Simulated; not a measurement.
**Single-point calculation of TiTc**

System: TiTc (Pm-3m, 2 atoms in the cell).
Method: DFT, r2SCAN, plane waves, PAW, no spin polarisation.

The structure derives from an entry of the Crystallography Open Database. Figures and captions count atoms from 1; the log counts them from 0 in places.

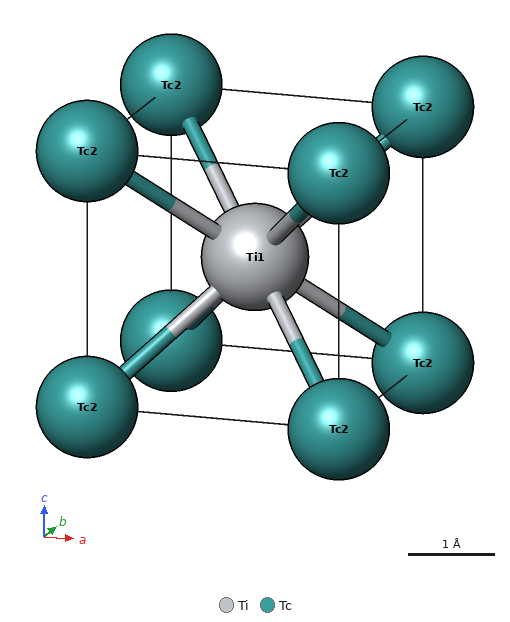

**Figure 1.** The input geometry (ball-and-stick view of the cell of the calculation, seen slightly off an axis; atoms are numbered from 1 in the order of the input). An atom can appear more than once, as a periodic image.

**Summary**

| quantity | value |
| --- | --- |
| outcome | converged |
| space group (tolerance 0.01 Å) | Pm-3m (221) |
| electrons treated | 27 |
| free energy | −7915.0445 eV |
| Fermi energy | 17.947 eV |
| pressure | −4.00 GPa |
| largest force (length of the vector) | under 0.001 eV/Å |
| hardware | 4 threads of Intel Xeon @ 2.50GHz (Skylake/Cascade Lake), 32 GiB of memory available, shared host |
| wall time | 2.1 s (CPU time 7.2 s) |
| peak memory | 0.54 GiB |

**Remarks**

Settings chosen away from the usual ones: kpoints.mp_grid.shift = [0.5, 0.5, 0.5].

**Input file**
```yaml
crystal:
  lattice:
    - [3.1099989316, 0.0, 0.0]
    - [0.0, 3.1099989316, 0.0]
    - [0.0, 0.0, 3.1099989316]
  atoms:
    - { symbol: Ti, position: [0.5, 0.5, 0.5] }
    - { symbol: Tc, position: [0.0, 0.0, 0.0] }
basis:
  ecutwfc: 600
  ecutrho_ratio: 5
kpoints:
  mp_grid: { grid: [12, 12, 12], shift: [0.5, 0.5, 0.5] }
hamiltonian:
  xc: r2scan
scf:
  occupations: { method: gaussian, width: 0.05 }
output:
  forces: true
  stress: true
```

Launched with:
```bash
dft run input.yaml --threads 4 --pin off --max-ram 9216MiB --backend cpu --events-out ev --progress --plain --runs-dir out
```

**The program's output**
```
Engine: dft, x86_64-unknown-linux-gnu
Pseudopotentials: kind: paw
Pseudopotential: Ti, paw, valence charge 12, recommended cutoff 500 eV (meta_gga), Ti.paw
Pseudopotential: Tc, paw, valence charge 15, recommended cutoff 500 eV (normal), Tc.paw
Functional definition: r2SCAN
  parameter k0 = 0.174
  parameter k1 = 0.065
  parameter a1 = 4.9479
  exchange = r2scan_x(k0 = k0, k1 = k1, a1 = a1)
  correlation = r2scan_c
Crystal: 2 atoms, lattice volume = 30.080 Å³
Basis set: ecut = 600 eV, 1021 PW (Γ), exchange–correlation on 120×120×120 points (64 copies of the dense FFT grid, shifted against one another)
Bands: 18, of which v1, the nominal top of the filled ones, is band 14 counted from 1 (13 counted from 0)
Symmetry: 48 space group operations
Space group: Pm-3m (ITA 221), of the structure as read, at distance tolerance 3.1e-5 Å
k-points: 56 of 1728
Non-local potential: Ti, projectors of the file, l = 0: 3, l = 1: 2, l = 2: 3, l = 3: 1
Non-local potential: Tc, projectors of the file, l = 0: 3, l = 1: 3, l = 2: 2, l = 3: 2
PAW form: soft (Blöchl's): semilocal exchange-correlation on the pseudo side does not see the compensation charge
PAW frozen core: Ti, regenerated for the run's functional (the file was generated under x = pbe(κ = 0.804, μ = 0.2195149727645171), c = pbe(β = 0.06672455060314922))
PAW frozen core: Tc, regenerated for the run's functional (the file was generated under x = pbe(κ = 0.804, μ = 0.2195149727645171), c = pbe(β = 0.06672455060314922))
PAW one-centre angular grid: Ti, 590 points (default); XC on 160 Gauss nodes
PAW one-centre angular grid: Tc, 590 points (default); XC on 160 Gauss nodes
Initial density: superposition of atomic densities (chi_scale 0.1, normalization cell, long waves kept (reshape's long-wave potential 0.00 eV rms))
Initial wavefunctions: pseudopotential atomic-orbital guess
Functional: x = r2scan, c = r2scan; τ floored in thin density (d = 2e-4 eV/Å³)
SCF iter   1: F=—  HF=-7915.253569 eV  |F-HF|=—  |Δ(HF+E_count)|=         —  Δρ=6.66e-2  dr2=1.11e0  dr2_τ=8.02e-2  ethr=3.10e-3  ⟨swp⟩=4.3  Hψ=4055  notcnv=0
preconditioner: auto → none  [metal: Δε(μ)=0.027 eV  Ē_g=4.961 eV  σ=0.050 eV  W_gap=0.30  n_scr=6 (ndim 8)  ℏωp=22.5 eV  f_vac=0.000  D(μ)=2.26/eV (n_scr^D=26)  sad-step TF]
SCF iter   2: F=—  HF=-7915.049523 eV  |F-HF|=—  |Δ(HF+E_count)|=   2.04e-1  Δρ=3.14e-2  dr2=2.02e-1  dr2_τ=1.79e-2  ethr=3.10e-3  ⟨swp⟩=2.8  Hψ=2146  notcnv=0  defer=16
SCF iter   3: F=—  HF=-7915.052587 eV  |F-HF|=—  |Δ(HF+E_count)|=   3.06e-3  Δρ=1.62e-2  dr2=1.30e-1  dr2_τ=1.71e-2  ethr=7.49e-4  ⟨swp⟩=2.0  Hψ=1870  notcnv=0  defer=16
SCF iter   4: F=—  HF=-7915.080940 eV  |F-HF|=—  |Δ(HF+E_count)|=   2.84e-2  Δρ=2.82e-2  dr2=4.03e-1  dr2_τ=4.80e-2  ethr=4.81e-4  ⟨swp⟩=2.6  Hψ=1577  notcnv=0  defer=16  recentre
SCF iter   5: F=—  HF=-7915.044322 eV  |F-HF|=—  |Δ(HF+E_count)|=   3.66e-2  Δρ=1.86e-3  dr2=4.72e-4  dr2_τ=1.01e-4  ethr=4.81e-4  ⟨swp⟩=2.1  Hψ=1602  notcnv=0  defer=16
SCF iter   6: F=—  HF=-7915.044587 eV  |F-HF|=—  |Δ(HF+E_count)|=   2.66e-4  Δρ=1.33e-3  dr2=9.66e-4  dr2_τ=1.00e-4  ethr=1.75e-6  ⟨swp⟩=2.0  Hψ=1800  notcnv=0  defer=16
SCF iter   7: F=—  HF=-7915.044490 eV  |F-HF|=—  |Δ(HF+E_count)|=   9.74e-5  Δρ=5.80e-5  dr2=1.19e-6  dr2_τ=1.56e-7  ethr=1.75e-6  ⟨swp⟩=2.0  Hψ=1146  notcnv=0  defer=16
SCF iter   8: F=—  HF=-7915.044496 eV  |F-HF|=—  |Δ(HF+E_count)|=   5.78e-6  Δρ=9.25e-6  dr2=3.26e-8  dr2_τ=5.66e-9  ethr=3.70e-10  ⟨swp⟩=3.0  Hψ=3921  notcnv=0
SCF iter   9: F=-7915.044496 eV  HF=-7915.044496 eV  |F-HF|=7.40e-10  |Δ(HF+E_count)|=   2.88e-9  Δρ=1.39e-6  dr2=9.58e-10  dr2_τ=7.03e-11  ethr=1.21e-10  ⟨swp⟩=2.2  Hψ=3058  notcnv=0
SCF 1 converged in 9 iterations: F = -7915.044496 eV  dr2 = 9.58e-10
  greatest PAW one-centre occupation: 1.000 electrons in one spin orbital (limit 2), on the Ti atom at site 0 (counted from 0), in its partial waves of l = 1
```

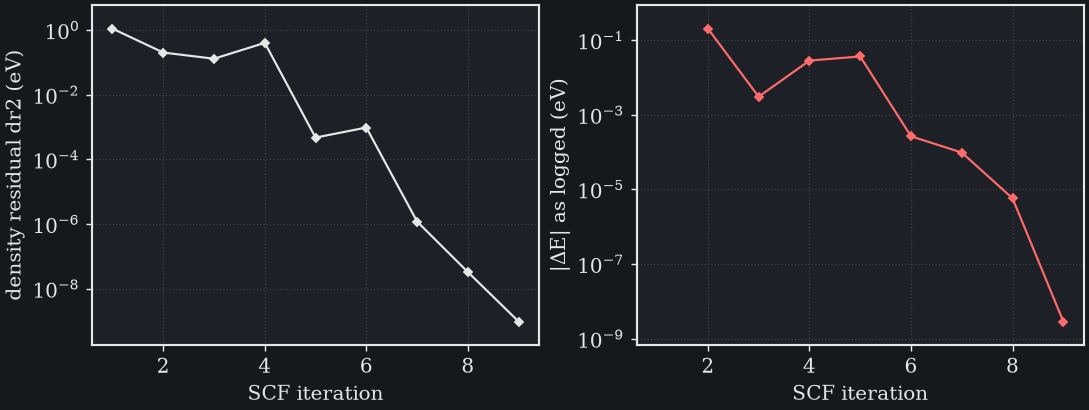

**Figure 2.** Convergence of the self-consistent field: density residual dr2 and size of the energy change against the SCF iteration. The residual falls unevenly and jumps up by a factor of two or more 2 times on the way down.

```
SCF converged after 9 iterations
Free energy (F): -7915.044496 eV
Harris-Foulkes:  -7915.044496 eV  (|F-HF|=7.40e-10)
Internal energy: -7915.042816 eV  (E = F + TS)
E sigma→0 (E₀):  -7915.043656 eV
Entropy (-TS):   -0.001680 eV (-0.840 meV/atom)
Fermi energy:    17.946611 eV
--- Per-component energies (eV) ---
  E_band       = -230.540708
  E_kinetic    = 898.450225
  E_local      = -1977.890534  (includes V_loc(G=0)·N_el)
  E_nonlocal   = 290.582460
  E_hartree    = 645.665872
  E_xc         = -328.326655
  E_vxc        = -466.476853  (∫ρ·V_xc dr)
  E_paw        = -4350.899684  (= ΣΔE_a)
  E_vpaw       = -298.359423  (= ΣTr[D̂ρ^β])
  E_aug_tail   = -0.000003  (compensation charges beyond the density's cutoff)
  E_vtau       = 31.822137  (kinetic-family band-sum trace: ∫τ·v_τ [+ j·A + Jᵃ·Aᵃ] dr)
  E_ewald      = -3092.127499
  E_core_change = -0.496999  (= ΣΔE_core)
  E_smearing   = -0.001680  (= −TS)
  E_closure    = -0.000000  (closes the sum)
  Σ components = -7915.044496   (vs F -7915.044496, Δ=0.00e0)
--- Forces (eV/Å), atoms counted from 1 ---
  atom   1  Ti     0.00000000    -0.00000000    -0.00000000
  atom   2  Tc    -0.00000000     0.00000000    -0.00000000
  max |Σ_I F_I| component: 6.59e-29 eV/Å
--- Stress (GPa, compression-positive) ---
       -3.999680       0.000000       0.000000
        0.000000      -3.999680       0.000000
        0.000000       0.000000      -3.999680
  P = ⅓ Tr σ = -3.9997 GPa (-39.997 kbar)
```
